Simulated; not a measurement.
# CsAgF3: lattice vibrations and screening, part 2 of 4

Aim: for CsAgF3, find the equilibrium cell, tighten the relaxation for response calculations and get the zone-centre modes.

DFT PBE, scalar-relativistic, plane waves, PAW. Earlier steps stand in the parts before.

## 3. Relaxing cell and atoms

Edit input.yaml of step 2 so:

```diff
@@ -28 +28,10 @@
   eigenvalues: true
+  write_density: true
+  write_potential: true
+  elf: true
+  volumetric_format: npy
+relax:
+  adjacent_minimum: "off"
+  f_tol: 0.005
+  max_steps: 80
+  cell: { stress_tol: 0.05 }
```

The run is started by

```bash
$ dft run input.yaml --threads 1 --pin off --max-ram 2560MiB --backend cpu --events-out ev --progress --plain --runs-dir out
```

The program printed:

```text
Warning: RAYON_NUM_THREADS=1 ignored (pool sized by the plan → 1); use --threads N
Engine: dft, x86_64-unknown-linux-gnu
Pseudopotentials: kind: paw
Pseudopotential: Cs, paw, valence charge 9, recommended cutoff 420 eV (normal), Cs.paw
Pseudopotential: Ag, paw, valence charge 19, recommended cutoff 420 eV (normal), Ag.paw
Pseudopotential: F, paw, valence charge 7, recommended cutoff 420 eV (normal), F.paw
Functional definition: PBE
  parameter kappa = 0.804
  parameter beta = 0.06672455060314922
  exchange = pbe_x(kappa = kappa, mu = beta*pi^2/3)
  correlation = pbe_c(beta = beta)
Crystal: 10 atoms, lattice volume = 179.376 Å³
Basis set: ecut = 420 eV, 3527 PW (Γ), exchange–correlation on 90×90×90 points (8 copies of the dense FFT grid, shifted against one another)
Bands: 59, of which v1, the nominal top of the filled ones, is band 49 counted from 1 (48 counted from 0)
Symmetry: 16 space group operations
Space group: I4/mcm (ITA 140), of the structure as read, at distance tolerance 5.6e-5 Å
k-points: 13 of 64
Non-local potential: Cs, projectors of the file, l = 0: 3, l = 1: 2, l = 2: 2, l = 3: 2
Non-local potential: Ag, projectors of the file, l = 0: 3, l = 1: 2, l = 2: 2, l = 3: 1
Non-local potential: F, projectors of the file, l = 0: 2, l = 1: 2, l = 2: 1
PAW form: soft (Blöchl's): semilocal exchange-correlation on the pseudo side does not see the compensation charge
PAW one-centre angular grid: Cs, 194 points (default); XC on 64 Gauss nodes
PAW one-centre angular grid: Ag, 590 points (default); XC on 64 Gauss nodes
PAW one-centre angular grid: F, 110 points (default); XC on 64 Gauss nodes
Initial density: superposition of atomic densities (neutral atoms: chi_scale 0, normalization atom), corrected by the library's trained network
Initial wavefunctions: pseudopotential atomic-orbital guess
Functional: x = pbe(κ = 0.804, μ = 0.2195149727645171), c = pbe(β = 0.06672455060314922)
SCF iter   1: F=—  HF=-31374.810957 eV  |F-HF|=—  |Δ(HF+E_count)|=         —  Δρ=1.23e-3  dr2=1.54e-3  ethr=1.77e-3  ⟨swp⟩=5.8  Hψ=2857  notcnv=0  defer=22
preconditioner: auto → LDOS  [metal: Δε(μ)=0.014 eV  Ē_g=13.833 eV  σ=0.100 eV  W_gap=0.08  n_scr=58 (ndim 8)  ℏωp=25.1 eV  f_vac=0.053  D(μ)=2.87/eV (n_scr^D=14)  β→1.0]
SCF iter   2: F=—  HF=-31374.813160 eV  |F-HF|=—  |Δ(HF+E_count)|=   2.20e-3  Δρ=4.70e-4  dr2=1.62e-4  ethr=1.57e-6  ⟨swp⟩=2.4  Hψ=1520  notcnv=0  defer=25
SCF iter   3: F=—  HF=-31374.813169 eV  |F-HF|=—  |Δ(HF+E_count)|=   8.48e-6  Δρ=2.04e-4  dr2=5.79e-5  ethr=1.65e-7  ⟨swp⟩=2.0  Hψ=1295  notcnv=0  defer=25
SCF iter   4: F=—  HF=-31374.813311 eV  |F-HF|=—  |Δ(HF+E_count)|=   1.42e-4  Δρ=1.02e-4  dr2=1.97e-5  ethr=5.91e-8  ⟨swp⟩=2.0  Hψ=1217  notcnv=0  defer=25
SCF iter   5: F=—  HF=-31374.813309 eV  |F-HF|=—  |Δ(HF+E_count)|=   2.01e-6  Δρ=6.72e-5  dr2=5.84e-6  ethr=2.01e-8  ⟨swp⟩=2.0  Hψ=1128  notcnv=0  defer=25
SCF iter   6: F=—  HF=-31374.813308 eV  |F-HF|=—  |Δ(HF+E_count)|=   1.34e-6  Δρ=1.55e-5  dr2=3.65e-7  ethr=5.96e-9  ⟨swp⟩=2.0  Hψ=1089  notcnv=0  defer=25
SCF iter   7: F=-31374.813308 eV  HF=-31374.813308 eV  |F-HF|=7.20e-9  |Δ(HF+E_count)|=   3.61e-8  Δρ=3.12e-6  dr2=9.84e-9  ethr=1.02e-10  ⟨swp⟩=14.8  Hψ=5441  notcnv=0
SCF 1 converged in 7 iterations: F = -31374.813308 eV  dr2 = 9.84e-9
relax step   1: F+E_penalty+E_count = -31374.81330775 eV  Δ(F+E_penalty+E_count) = +0.000e0 eV  max|allowed force component| = 6.462e-3 eV/Å  Δτ_max = 0.0000 Å  P = +2.434 GPa  Ω = 179.376 Å³  (7 SCF iters, dr2 threshold 1.00e-7 eV, accepted)
Crystal: 10 atoms, lattice volume = 187.096 Å³
Basis set: ecut = 420 eV, 3639 PW (Γ), exchange–correlation on 90×90×90 points (8 copies of the dense FFT grid, shifted against one another)
Initial density: handed on by an earlier stage of this run
Initial wavefunctions: those handed on with the density
iter 1 solved again at ethr=3.67e-5 eV; its pass at ethr=3.10e-3 eV (dr2=3.60e-2 eV) is discarded
SCF iter   1: F=—  HF=-31374.868562 eV  |F-HF|=—  |Δ(HF+E_count)|=         —  Δρ=4.98e-3  dr2=3.52e-2  ethr=3.67e-5  ⟨swp⟩=2.3  Hψ=3390  notcnv=0
preconditioner: auto → LDOS  [metal: Δε(μ)=0.008 eV  Ē_g=13.639 eV  σ=0.100 eV  W_gap=0.05  n_scr=58 (ndim 8)  ℏωp=24.6 eV  f_vac=0.066  D(μ)=2.87/eV (n_scr^D=14)  β→1.0]
SCF iter   2: F=—  HF=-31374.862565 eV  |F-HF|=—  |Δ(HF+E_count)|=   6.00e-3  Δρ=2.68e-3  dr2=1.02e-2  ethr=3.59e-5  ⟨swp⟩=2.2  Hψ=1320  notcnv=0
SCF iter   3: F=—  HF=-31374.861030 eV  |F-HF|=—  |Δ(HF+E_count)|=   1.53e-3  Δρ=1.94e-3  dr2=4.83e-3  ethr=1.04e-5  ⟨swp⟩=2.0  Hψ=1418  notcnv=0
SCF iter   4: F=—  HF=-31374.860194 eV  |F-HF|=—  |Δ(HF+E_count)|=   8.36e-4  Δρ=9.20e-4  dr2=1.39e-3  ethr=4.93e-6  ⟨swp⟩=2.4  Hψ=1078  notcnv=0
SCF iter   5: F=—  HF=-31374.859951 eV  |F-HF|=—  |Δ(HF+E_count)|=   2.43e-4  Δρ=3.40e-4  dr2=1.73e-4  ethr=1.42e-6  ⟨swp⟩=2.5  Hψ=1112  notcnv=0
SCF iter   6: F=—  HF=-31374.860070 eV  |F-HF|=—  |Δ(HF+E_count)|=   1.19e-4  Δρ=5.46e-5  dr2=4.42e-6  ethr=1.76e-7  ⟨swp⟩=2.0  Hψ=1098  notcnv=0
SCF iter   7: F=-31374.860070 eV  HF=-31374.860070 eV  |F-HF|=4.83e-8  |Δ(HF+E_count)|=   5.82e-7  Δρ=8.98e-6  dr2=4.88e-8  ethr=1.02e-9  ⟨swp⟩=14.1  Hψ=5953  notcnv=0
SCF 2 converged in 7 iterations: F = -31374.860070 eV  dr2 = 4.88e-8
relax step   2: F+E_penalty+E_count = -31374.86007033 eV  Δ(F+E_penalty+E_count) = -4.676e-2 eV  max|allowed force component| = 7.164e-2 eV/Å  Δτ_max = 0.0180 Å  P = -0.012 GPa  Ω = 187.096 Å³  energy of the carried Pulay correction = -1.977e-2 eV  (7 SCF iters, dr2 threshold 1.00e-6 eV, accepted)
Crystal: 10 atoms, lattice volume = 187.569 Å³
Basis set: ecut = 420 eV, 3647 PW (Γ), exchange–correlation on 90×90×90 points (8 copies of the dense FFT grid, shifted against one another)
iter 1 solved again at ethr=1.98e-6 eV; its pass at ethr=3.10e-3 eV (dr2=1.94e-3 eV) is discarded
SCF iter   1: F=—  HF=-31374.866031 eV  |F-HF|=—  |Δ(HF+E_count)|=         —  Δρ=1.29e-3  dr2=1.33e-3  ethr=1.98e-6  ⟨swp⟩=2.6  Hψ=3072  notcnv=0
preconditioner: auto → LDOS  [metal: Δε(μ)=0.023 eV  Ē_g=13.603 eV  σ=0.100 eV  W_gap=0.13  n_scr=58 (ndim 8)  ℏωp=24.6 eV  f_vac=0.065  D(μ)=2.83/eV (n_scr^D=14)  β→1.0]
SCF iter   2: F=—  HF=-31374.865742 eV  |F-HF|=—  |Δ(HF+E_count)|=   2.90e-4  Δρ=4.36e-4  dr2=1.71e-4  ethr=1.36e-6  ⟨swp⟩=2.1  Hψ=1352  notcnv=0
SCF iter   3: F=—  HF=-31374.865849 eV  |F-HF|=—  |Δ(HF+E_count)|=   1.07e-4  Δρ=1.61e-4  dr2=2.60e-5  ethr=1.75e-7  ⟨swp⟩=2.0  Hψ=1379  notcnv=0
SCF iter   4: F=—  HF=-31374.865845 eV  |F-HF|=—  |Δ(HF+E_count)|=   4.17e-6  Δρ=5.68e-5  dr2=3.69e-6  ethr=2.65e-8  ⟨swp⟩=2.0  Hψ=1275  notcnv=0
SCF iter   5: F=-31374.865844 eV  HF=-31374.865844 eV  |F-HF|=4.06e-7  |Δ(HF+E_count)|=   6.41e-7  Δρ=1.96e-5  dr2=6.18e-7  ethr=1.02e-9  ⟨swp⟩=10.5  Hψ=5537  notcnv=0
SCF 3 converged in 5 iterations: F = -31374.865844 eV  dr2 = 6.18e-7
relax step   3: F+E_penalty+E_count = -31374.86584365 eV  Δ(F+E_penalty+E_count) = -5.773e-3 eV  max|allowed force component| = 4.966e-2 eV/Å  Δτ_max = 0.0050 Å  P = -0.128 GPa  Ω = 187.569 Å³  energy of the carried Pulay correction = -2.096e-2 eV  (5 SCF iters, dr2 threshold 1.00e-6 eV, accepted)
[... 10 lines left out ...]
relax step   4: F+E_penalty+E_count = -31374.86996522 eV  Δ(F+E_penalty+E_count) = -4.122e-3 eV  max|allowed force component| = 1.725e-3 eV/Å  Δτ_max = 0.0070 Å  P = -0.016 GPa  Ω = 187.419 Å³  energy of the carried Pulay correction = -2.058e-2 eV  (5 SCF iters, dr2 threshold 3.48e-7 eV, accepted)
[... 12 lines left out ...]
relax step   5: F+E_penalty+E_count = -31374.89854520 eV  Δ(F+E_penalty+E_count) = -2.858e-2 eV  max|allowed force component| = 1.453e-3 eV/Å  Δτ_max = 0.0000 Å  P = +0.274 GPa  Ω = 187.419 Å³  stress off target by 3.98e-1 GPa  SCF on the basis re-selected at this cell (its energy is not comparable with the rows above)  (8 SCF iters)
[... 12 lines left out ...]
relax step   6: F+E_penalty+E_count = -31374.89714498 eV  Δ(F+E_penalty+E_count) = +1.400e-3 eV  max|allowed force component| = 1.916e-3 eV/Å  Δτ_max = 0.0044 Å  P = +0.059 GPa  Ω = 188.420 Å³  energy of the carried Pulay correction = -2.563e-3 eV  (6 SCF iters, dr2 threshold 3.97e-7 eV, accepted)
[... 11 lines left out ...]
relax step   7: F+E_penalty+E_count = -31374.89665665 eV  Δ(F+E_penalty+E_count) = +4.883e-4 eV  max|allowed force component| = 1.980e-3 eV/Å  Δτ_max = 0.0034 Å  P = +0.063 GPa  Ω = 188.626 Å³  energy of the carried Pulay correction = -3.108e-3 eV  (7 SCF iters, dr2 threshold 1.04e-8 eV, accepted)
[... 11 lines left out ...]
relax step   8: F+E_penalty+E_count = -31374.89598471 eV  Δ(F+E_penalty+E_count) = +6.719e-4 eV  max|allowed force component| = 7.452e-5 eV/Å  Δτ_max = 0.0008 Å  P = -0.000 GPa  Ω = 188.899 Å³  energy of the carried Pulay correction = -3.831e-3 eV  (6 SCF iters, dr2 threshold 1.69e-8 eV, accepted)
iter 1 solved again at ethr=4.71e-7 eV; its pass at ethr=3.10e-3 eV (dr2=4.62e-4 eV) is discarded
SCF iter   1: F=—  HF=-31374.900042 eV  |F-HF|=—  |Δ(HF+E_count)|=         —  Δρ=8.71e-5  dr2=1.86e-6  ethr=4.71e-7  ⟨swp⟩=3.0  Hψ=4706  notcnv=0
preconditioner: auto → LDOS  [metal: Δε(μ)=0.036 eV  Ē_g=13.579 eV  σ=0.100 eV  W_gap=0.20  n_scr=58 (ndim 8)  ℏωp=24.5 eV  f_vac=0.066  D(μ)=2.74/eV (n_scr^D=14)  β→1.0]
SCF iter   2: F=—  HF=-31374.900236 eV  |F-HF|=—  |Δ(HF+E_count)|=   1.94e-4  Δρ=4.49e-5  dr2=1.94e-6  ethr=1.90e-9  ⟨swp⟩=2.0  Hψ=1302  notcnv=0
SCF iter   3: F=—  HF=-31374.900235 eV  |F-HF|=—  |Δ(HF+E_count)|=   7.54e-7  Δρ=1.36e-5  dr2=1.91e-7  ethr=1.90e-9  ⟨swp⟩=2.0  Hψ=1301  notcnv=0
SCF iter   4: F=—  HF=-31374.900235 eV  |F-HF|=—  |Δ(HF+E_count)|=   1.70e-7  Δρ=2.09e-6  dr2=4.18e-9  ethr=1.95e-10  ⟨swp⟩=2.0  Hψ=1297  notcnv=0
SCF iter   5: F=—  HF=-31374.900235 eV  |F-HF|=—  |Δ(HF+E_count)|=   1.83e-8  Δρ=1.17e-6  dr2=2.38e-9  ethr=4.27e-12  ⟨swp⟩=2.0  Hψ=1389  notcnv=0
SCF iter   6: F=—  HF=-31374.900235 eV  |F-HF|=—  |Δ(HF+E_count)|=  2.40e-10  Δρ=4.34e-7  dr2=2.49e-10  ethr=2.43e-12  ⟨swp⟩=2.0  Hψ=916  notcnv=0
SCF iter   7: F=-31374.900235 eV  HF=-31374.900235 eV  |F-HF|=3.64e-12  |Δ(HF+E_count)|=  2.91e-11  Δρ=7.15e-8  dr2=5.63e-12  ethr=1.00e-12  ⟨swp⟩=7.3  Hψ=3511  notcnv=0
SCF 9 converged in 7 iterations: F = -31374.900235 eV  dr2 = 5.63e-12
relax step   9: F+E_penalty+E_count = -31374.90023546 eV  Δ(F+E_penalty+E_count) = -4.251e-3 eV  max|allowed force component| = 1.960e-5 eV/Å  Δτ_max = 0.0000 Å  P = +0.016 GPa  Ω = 188.899 Å³  stress off target by 1.70e-2 GPa  SCF on the basis re-selected at this cell (its energy is not comparable with the rows above)  (7 SCF iters)
basis re-selected at this cell: Δ(F+E_penalty+E_count) = -4.251e-3 eV, ΔP = +0.017 GPa vs the last step (what re-selecting the basis moved, of the pressure what is left beyond the Pulay correction that the steps carried, after the strain that the cell walked since its last selection, with what the two solves' SCF thresholds leave and, on support functions, any second-order correction that the steps lacked; it is no measure of the basis error at this ecutwfc). This SCF's stress stands 1.70e-2 GPa from its target on what of the cell is left free (relax.cell.stress_tol is 5.00e-2 GPa) and its largest allowed force component is 1.96e-5 eV/Å (relax.f_tol is 5.00e-3 eV/Å): within both
SCF converged after 7 iterations
Free energy (F): -31374.900235 eV
Harris-Foulkes:  -31374.900235 eV  (|F-HF|=3.64e-12)
Internal energy: -31374.886517 eV  (E = F + TS)
E sigma→0 (E₀):  -31374.893376 eV
Entropy (-TS):   -0.013719 eV (-1.372 meV/atom)
Fermi energy:    5.140801 eV
--- Per-component energies (eV) ---
  E_band       = -1070.937427
  E_kinetic    = 2566.454934
  E_local      = -11724.536325  (includes V_loc(G=0)·N_el)
  E_nonlocal   = 665.739350
  E_hartree    = 5004.529299
  E_xc         = -1193.741069
  E_vxc        = -1331.419471  (∫ρ·V_xc dr)
  E_paw        = -19137.999172  (= ΣΔE_a)
  E_vpaw       = -1256.247144  (= ΣTr[D̂ρ^β])
  E_aug_tail   = 0.012702  (compensation charges beyond the density's cutoff)
  E_ewald      = -7555.346236
  E_smearing   = -0.013719  (= −TS)
  E_closure    = 0.000000  (closes the sum)
  Σ components = -31374.900235   (vs F -31374.900235, Δ=0.00e0)
--- Forces (eV/Å), atoms counted from 1 ---
  atom   1  Cs    -0.00000000     0.00000000     0.00000000
  atom   2  Cs     0.00000000    -0.00000000     0.00000000
  atom   3  Ag     0.00000000     0.00000000     0.00000000
  atom   4  Ag     0.00000000    -0.00000000     0.00000000
  atom   5  F      0.00001960     0.00001960     0.00000000
  atom   6  F     -0.00001960     0.00001960     0.00000000
  atom   7  F     -0.00001960    -0.00001960     0.00000000
  atom   8  F      0.00001960    -0.00001960     0.00000000
  atom   9  F     -0.00000000    -0.00000000     0.00000000
  atom  10  F      0.00000000     0.00000000     0.00000000
  max |Σ_I F_I| component: 3.70e-18 eV/Å
--- Stress (GPa, compression-positive) ---
        0.017049       0.000000      -0.000000
        0.000000       0.017049       0.000000
        0.000000       0.000000       0.014870
  P = ⅓ Tr σ = 0.0163 GPa (0.163 kbar)
--- Band table (eV; the first three rows and the last of 13) ---
  k-point 0: bands = ["-85.4914", "-85.4914", "-49.1464", "-49.1464", "-49.0316", "-49.0310", "-48.7337", "-48.7337", "-16.6149", "-16.4558", "-16.2636", "-16.1720", "-16.1410", "-16.1410", "-13.9415", "-13.9371", "-1.4740", "-1.3821", "-1.3821", "-0.9856", "-0.9856", "-0.8699", "-0.5775", "-0.0955", "-0.0542", "1.1929", "1.3947", "1.3947", "1.5872", "1.5872", "1.6680", "2.0017", "2.2559", "2.2559", "2.5054", "2.5054", "2.6511", "2.7846", "2.8398", "2.8398", "2.8829", "2.9236", "3.1178", "3.1178", "3.3917", "3.8545", "3.8545", "3.8899", "5.3594", "5.7737", "8.5667", "11.6058", "11.6058", "11.6616", "11.7399", "11.8925", "13.2888", "14.3326", "14.6420"]
  k-point 1: bands = ["-85.4914", "-85.4914", "-49.1463", "-49.1463", "-49.0316", "-49.0309", "-48.7337", "-48.7337", "-16.5907", "-16.4573", "-16.2440", "-16.2038", "-16.1428", "-16.1424", "-13.9521", "-13.9510", "-1.3493", "-1.2573", "-1.0746", "-0.9988", "-0.9287", "-0.8075", "-0.5842", "-0.0800", "0.1638", "1.1404", "1.1495", "1.1579", "1.2808", "1.5052", "1.6091", "1.8302", "2.0215", "2.2552", "2.3023", "2.5211", "2.5721", "2.6921", "2.8061", "2.8093", "2.8553", "3.1095", "3.2952", "3.5037", "3.6704", "3.7504", "3.7606", "3.7723", "4.7657", "5.7378", "9.3887", "11.3753", "11.9910", "12.3163", "12.3537", "12.4803", "13.9220", "13.9878", "14.0292"]
  k-point 2: bands = ["-85.4914", "-85.4914", "-49.1464", "-49.1463", "-49.0316", "-49.0309", "-48.7338", "-48.7337", "-16.5669", "-16.4588", "-16.2296", "-16.2073", "-16.1662", "-16.1446", "-13.9648", "-13.9627", "-1.2072", "-1.1136", "-1.0093", "-0.8701", "-0.7421", "-0.6457", "-0.5958", "-0.1002", "0.0290", "0.7744", "1.1083", "1.1431", "1.4426", "1.4565", "1.6650", "1.7407", "1.8833", "2.1116", "2.2550", "2.4692", "2.4946", "2.6208", "2.7946", "2.8204", "2.8469", "3.1003", "3.4191", "3.4315", "3.5874", "3.6636", "3.6818", "3.6957", "4.4002", "5.7663", "10.8259", "11.2527", "11.6337", "12.3505", "13.1400", "13.4682", "14.1135", "14.2735", "14.3579"]
  k-point 12: bands = ["-85.4914", "-85.4914", "-49.1463", "-49.1463", "-49.0316", "-49.0309", "-48.7337", "-48.7337", "-16.5459", "-16.4705", "-16.2946", "-16.1628", "-16.1463", "-16.1463", "-13.9796", "-13.9618", "-1.1238", "-1.0965", "-1.0965", "-0.8234", "-0.8234", "-0.5791", "-0.5054", "-0.1026", "-0.0289", "1.0421", "1.2010", "1.2516", "1.2516", "1.5388", "1.5388", "1.8067", "1.8067", "2.0078", "2.3297", "2.4796", "2.4796", "2.5494", "2.6207", "2.6207", "2.8075", "3.3830", "3.4166", "3.4166", "3.6367", "3.6532", "3.6532", "3.6961", "4.1455", "5.7474", "11.0953", "11.1066", "11.8232", "12.6363", "12.8217", "13.6504", "13.6504", "14.0726", "14.0726"]
--- Relaxed structure (7 steps of the walk, 7 accepted, 2 SCFs on fresh bases) ---
  F+E_penalty+E_count = -31374.90023546 eV   max|allowed force component| = 1.960e-5 eV/Å   (the final SCF, on the basis selected at the relaxed cell)
  cell:  # Å, volume = 188.8993 Å³
    - [-3.2787902972920677, 3.2787902972920677, 4.392815547764745]
    - [3.2787902972920677, -3.2787902972920677, 4.392815547764745]
    - [3.2787902972920677, 3.2787902972920677, -4.392815547764745]
  atoms:
    - { symbol: Cs, position: [0.24999999999999997, 0.24999999999999997, 1.3366647218190806e-20] }
    - { symbol: Cs, position: [0.75, 0.75, 1.3366647218190806e-20] }
    - { symbol: Ag, position: [0.5, 1.3366647218190768e-20, 0.5] }
    - { symbol: Ag, position: [-1.1464157807198007e-34, 0.5, 0.5] }
    - { symbol: F, position: [0.7258071289099709, 0.2258071289099709, 0.9516142578199418] }
    - { symbol: F, position: [0.2258071289099709, 0.2741928710900291, 0.5] }
    - { symbol: F, position: [0.27419287109002904, 0.774192871090029, 0.0483857421800582] }
    - { symbol: F, position: [0.774192871090029, 0.7258071289099708, 0.5] }
    - { symbol: F, position: [0.7499999999999999, 0.25, 0.5] }
    - { symbol: F, position: [0.25, 0.7499999999999999, 0.5] }
```

Wall time 2.9 min (1 thread of Intel Xeon at 2.50GHz (Skylake/Cascade Lake), shared host); peak memory 0.54 GiB.

Relaxation path:

```csv
step,E - E(step 1) (eV/cell),largest force component (eV/Å),pressure (GPa),volume (Å³)
1,0.0000,0.0065,2.43,179.38
2,-0.0468,0.0716,-0.01,187.10
3,-0.0525,0.0497,-0.13,187.57
4,-0.0567,0.0017,-0.02,187.42
5,-0.0852,0.0015,0.27,187.42
6,-0.0838,0.0019,0.06,188.42
7,-0.0833,0.0020,0.06,188.63
8,-0.0827,0.0001,0.00,188.90
9,-0.0869,0.0000,0.02,188.90
```

Step 1 is the start. Steps 5, 9 each repeat the geometry before them on a plane-wave basis chosen anew, so the energy can jump there without any move.

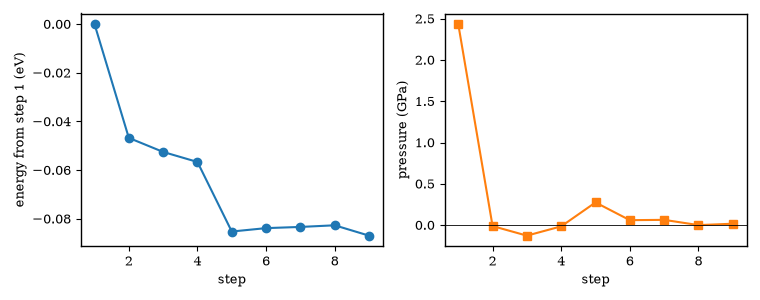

Energy and pressure along the relaxation.

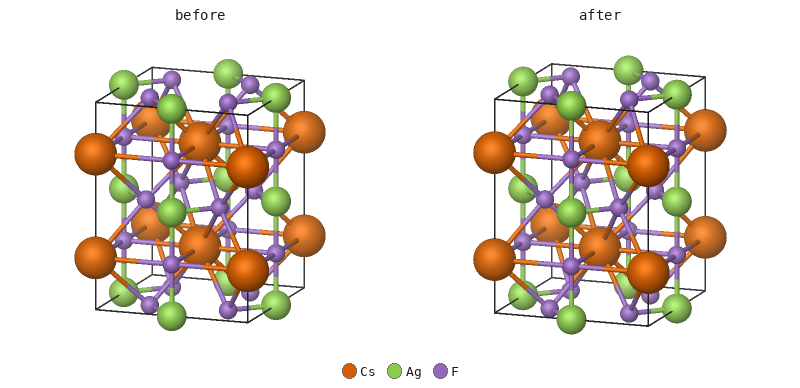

Before and after, at one scale.

Lengths and angles in the start's conventional setting:

|  | before | after | change |
| --- | --- | --- | --- |
| a (Å) | 6.489 | 6.558 | +1.1 % |
| b (Å) | 6.489 | 6.558 | +1.1 % |
| c (Å) | 8.520 | 8.786 | +3.1 % |
| volume (Å³/atom) | 17.94 | 18.89 | +5.3 % |
| shortest distance (Å) | 2.111 | 2.094 | -0.8 % |
| space group (0.01 Å) | I4/mcm | I4/mcm | same |

The run keeps the 16 symmetry operations of the start, so it could not have lowered the symmetry.

Axes a, b and c in the maps are those of this run's conventional cell (a, b, c = 6.558, 6.558, 8.786 Å).

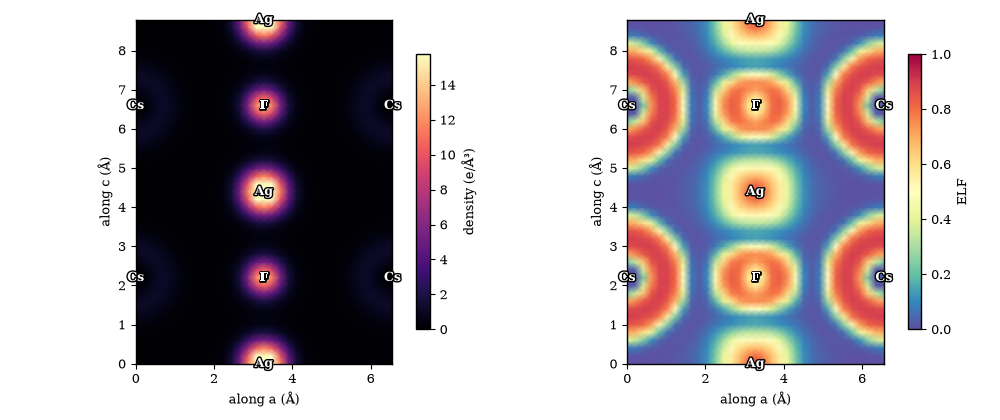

Density (left) and ELF (right) in a lattice plane of the grid's cell (edges 6.56 and 8.79 Å, at 0.000 of the third edge), which holds Cs and Ag and F. Only atoms in the plane are labelled; the density scale stops at 15.76 e/Å³. Both are smooth fields of the valence electrons: close to the nuclei they are not physical.

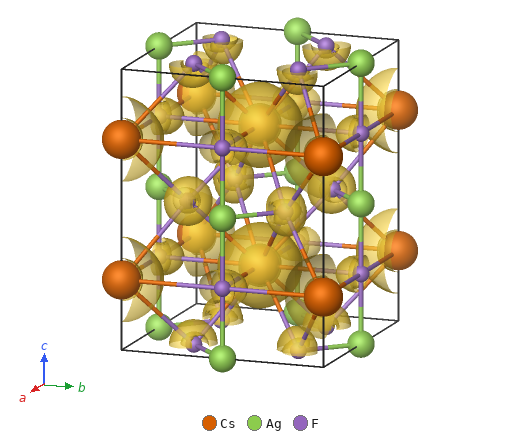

Surface of ELF = 0.78, drawn in one cell.

Maxima of ELF outside the ion cores: 0.84 beside F, off the lines to its neighbours, 0.6 Å from F.

(Part 2 of 4 ends here.)
